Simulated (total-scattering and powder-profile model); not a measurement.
# The size of a Li₃Au particle from small-angle scattering

A sphere 3 nm across, with 893 atoms, was cut from crystalline Li₃Au, and its scattering of X-rays was summed over all pairs of atoms. It lies in vacuum.

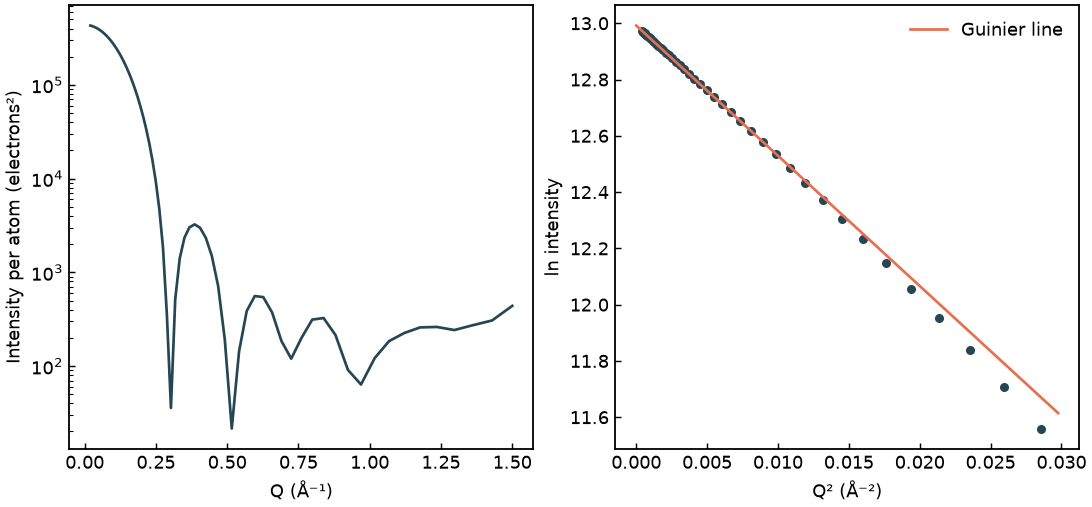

At small Q the intensity follows exp(−Q²R_g²/3). The slope of ln I against Q² is −46.3 Å², so R_g = √(3 × 46.3) = 11.8 Å; the atoms' positions give 11.6 Å. For a smooth sphere R_g = √(3/5) R, 11.6 Å for the radius of 15 Å. The first minimum, at 0.30 Å⁻¹, tells the size too: a sphere has it where QR = 4.49, so R = 14.9 Å.

Values given without a source come from calculations.
